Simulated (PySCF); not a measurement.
# TiOF2 (SMILES [O]=[Ti]([F])[F]) at BHLYP/cc-pVDZ

What is the vertical ionisation energy of TiOF2 at BHLYP/cc-pVDZ? The job is set up through a Python script.

Program for the calculation: PySCF 2.14.0.

6 further runs of the same task are left out: 2 that didn't finish, 4 set aside as unsound or not needed.

### 1 The molecule

The species is TiOF2 (4 atoms), meant as a singlet with charge 0. As SMILES, `[O]=[Ti]([F])[F]`. The shape comes from GFN2-xTB, which is rough for such elements, and wasn't checked as a minimum.

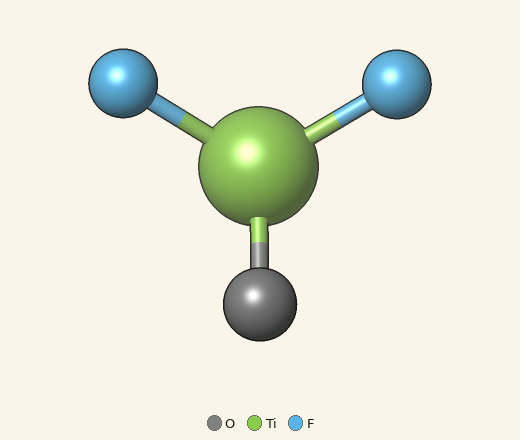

Viewed from a chosen angle; oxygen grey, titanium green, fluorine blue.

### 2 A single-point energy at BHLYP/cc-pVDZ

The input, job.py:

```python
# [O]=[Ti]([F])[F]
from pyscf import gto, dft

molecule = gto.M(
    atom=[
    ('O', (0.126060, 0.507440, 1.465250)),
    ('Ti', (-0.303530, -0.166110, 0.083020)),
    ('F', (0.833410, -1.354510, -0.428040)),
    ('F', (-0.655940, 1.013190, -1.120230)),
],
    max_memory=1860,
    basis='cc-pvdz',
    charge=0,
    verbose=4,
)

mf = dft.RKS(molecule, xc='bhandhlyp')
mf.conv_tol = 1e-10
mf.grids.level = 5
mf.kernel()
if not mf.converged:
    mf = mf.newton().run(mf.mo_coeff, mf.mo_occ)

energy = mf.e_tot
print('E = %.10f Eh' % energy)
```

Run with:

```
$ OMP_NUM_THREADS=1 python job.py
```

What it wrote:

```text
PySCF version 2.14.0

[INPUT] num. atoms = 4
[INPUT] num. electrons = 48
[INPUT] charge = 0
[INPUT] spin (= nelec alpha-beta = 2S) = 0
[INPUT] symmetry False subgroup None
[INPUT] Mole.unit = angstrom
[INPUT] Symbol           X                Y                Z      unit          X                Y                Z       unit  Magmom
[INPUT]  1 O      0.126060000000   0.507440000000   1.465250000000 AA    0.238218875263   0.958922624649   2.768921204019 Bohr   0.0
[INPUT]  2 Ti    -0.303530000000  -0.166110000000   0.083020000000 AA   -0.573588570589  -0.313902406552   0.156885062861 Bohr   0.0
[INPUT]  3 F      0.833410000000  -1.354510000000  -0.428040000000 AA    1.574916649474  -2.559652932985  -0.808878370359 Bohr   0.0
[INPUT]  4 F     -0.655940000000   1.013190000000  -1.120230000000 AA   -1.239546954147   1.914651612148  -2.116927896522 Bohr   0.0

nuclear repulsion = 222.651612174616
number of shells = 22
number of NR pGTOs = 200
number of NR cGTOs = 85
basis = cc-pvdz
ecp = {}

******** <class 'pyscf.dft.rks.RKS'> ********
method = RKS
initial guess = minao
damping factor = 0
level_shift factor = 0
DIIS = <class 'pyscf.scf.diis.CDIIS'>
diis_start_cycle = 1
diis_space = 8
diis_damp = 0
SCF conv_tol = 1e-10
SCF conv_tol_grad = None
SCF max_cycles = 50
direct_scf = True
direct_scf_tol = 1e-13
XC library pyscf.dft.libxc version 7.0.0
    S. Lehtola, C. Steigemann, M. J.T. Oliveira, and M. A.L. Marques.,  SoftwareX 7, 1–5 (2018)
XC functionals = bhandhlyp
    Defined through Gaussian implementation.
radial grids:
    Treutler-Ahlrichs [JCP 102, 346 (1995); DOI:10.1063/1.469408] (M4) radial grids

becke partition: Becke, JCP 88, 2547 (1988); DOI:10.1063/1.454033
pruning grids: <function nwchem_prune>
grids dens level: 5
symmetrized grids: False
atomic radii adjust function: <function treutler_atomic_radii_adjust>
small_rho_cutoff = 0
Set gradient conv threshold to 1e-05
Initial guess from minao.
tot grids = 176016
init E= -1124.12720960727
  HOMO = -0.504597891013431  LUMO = -0.138429252738005  gap/eV = 9.96396
cycle= 1 E= -1123.89115937074  delta_E= 0.236  |g|= 1.54  |ddm|= 4.55
  HOMO = -0.314091043934423  LUMO = -0.277848408859053  gap/eV = 0.98621
cycle= 2 E= -1114.27274479567  delta_E= 9.62  |g|= 6.97  |ddm|= 13.3
  HOMO = -0.318182710650559  LUMO = -0.108856177407199  gap/eV = 5.69607
cycle= 3 E= -1124.33420543309  delta_E= -10.1  |g|= 0.727  |ddm|= 12.3
  HOMO = -0.390582870034534  LUMO = -0.127866299569976  gap/eV = 7.14888
cycle= 4 E= -1124.38664366515  delta_E= -0.0524  |g|= 0.41  |ddm|= 2.28
  HOMO = -0.407485132095739  LUMO = -0.114315863480781  gap/eV = 7.97754
cycle= 5 E= -1124.41458765454  delta_E= -0.0279  |g|= 0.138  |ddm|= 0.558
  HOMO = -0.398728416213543  LUMO = -0.10096536008326  gap/eV = 8.10255
cycle= 6 E= -1124.41718957517  delta_E= -0.0026  |g|= 0.0808  |ddm|= 0.543
  HOMO = -0.40641507323416  LUMO = -0.0992861161107994  gap/eV = 8.35740
cycle= 7 E= -1124.4184620086  delta_E= -0.00127  |g|= 0.00222  |ddm|= 0.0781
  HOMO = -0.406438786424044  LUMO = -0.0992769071934756  gap/eV = 8.35830
cycle= 8 E= -1124.41846559435  delta_E= -3.59e-06  |g|= 0.00159  |ddm|= 0.00642
  HOMO = -0.406467541054279  LUMO = -0.0992971985571627  gap/eV = 8.35853
cycle= 9 E= -1124.41846703157  delta_E= -1.44e-06  |g|= 0.000467  |ddm|= 0.00507
  HOMO = -0.406503484976079  LUMO = -0.0993059456394985  gap/eV = 8.35927
cycle= 10 E= -1124.41846725554  delta_E= -2.24e-07  |g|= 0.000236  |ddm|= 0.00218
  HOMO = -0.406515758170094  LUMO = -0.099297849393464  gap/eV = 8.35983
cycle= 11 E= -1124.41846727056  delta_E= -1.5e-08  |g|= 8.48e-05  |ddm|= 0.000372
  HOMO = -0.406516824427313  LUMO = -0.0992974813493728  gap/eV = 8.35986
cycle= 12 E= -1124.41846727397  delta_E= -3.41e-09  |g|= 2.03e-05  |ddm|= 0.000254
  HOMO = -0.406515996254593  LUMO = -0.0992983198210053  gap/eV = 8.35982
cycle= 13 E= -1124.4184672745  delta_E= -5.33e-10  |g|= 7.44e-06  |ddm|= 9.11e-05
  HOMO = -0.406514683881021  LUMO = -0.0992976144224018  gap/eV = 8.35980
cycle= 14 E= -1124.41846727457  delta_E= -6.98e-11  |g|= 2.85e-06  |ddm|= 3.53e-05
  HOMO = -0.406514913350597  LUMO = -0.0992978962250834  gap/eV = 8.35980
Extra cycle  E= -1124.41846727458  delta_E= -1.25e-11  |g|= 2.22e-06  |ddm|= 1.72e-05
converged SCF energy = -1124.41846727458
E = -1124.4184672746 Eh
```

Wall time 11 s (1 thread of AMD EPYC 9R45 (Zen 5), shared host); peak memory 0.43 GiB.

### 3 The doublet cation at the same level

The input, run.py:

```python
from pyscf import gto, dft

mol = gto.M(
    atom='''
O      0.126060     0.507440     1.465250
Ti    -0.303530    -0.166110     0.083020
F      0.833410    -1.354510    -0.428040
F     -0.655940     1.013190    -1.120230
''',
    verbose=3,
    max_memory=1860,
    charge=1,
    spin=1,
    basis='cc-pvdz',
)

mf = dft.UKS(mol)
mf.xc = 'bhandhlyp'
mf.conv_tol = 1e-10
mf.grids.level = 5
mf.kernel()
if not mf.converged:
    mf = mf.newton().run(mf.mo_coeff, mf.mo_occ)

e_final = mf.e_tot
print('Final energy', e_final)
```

Run with:

```
$ OMP_NUM_THREADS=1 python run.py
```

What it wrote:

```text
WARN: HOMO -0.504597891013433 >= LUMO -0.504597891013431

converged SCF energy = -1123.96212739683  <S^2> = 0.75990932  2S+1 = 2.0098849
Final energy -1123.9621273968332
```

Wall time 43 s (1 thread of AMD EPYC 9R45 (Zen 5), shared host); peak memory 0.44 GiB.

### 4 Summary of results

At BHLYP/cc-pVDZ:

| quantity | value |
| --- | --- |
| singlet TiOF2: total energy | -1124.41847 Eh |
| singlet TiOF2: dipole moment | 4.25 D |
| singlet TiOF2: HOMO energy | -11.06 eV |
| singlet TiOF2: LUMO energy | -2.70 eV |
| singlet TiOF2: HOMO–LUMO gap | 8.36 eV |
| doublet cation: total energy | -1123.96213 Eh |
| doublet cation: HOMO energy (highest over α and β) | -20.04 eV |
| doublet cation: LUMO energy (lowest over α and β) | -13.51 eV |
| doublet cation: ⟨S²⟩ | 0.760 |
| vertical ionisation energy (to the doublet cation) | 12.418 eV |

**Reading.** The vertical ionisation energy comes to 12.42 eV (1198 kJ/mol). −ε(HOMO) before ionisation, 11.06 eV, is 1.36 eV below this ionisation energy. Mulliken charges (singlet TiOF2) run from -0.36 on F3 to +1.04 on Ti2; they depend strongly on the basis.
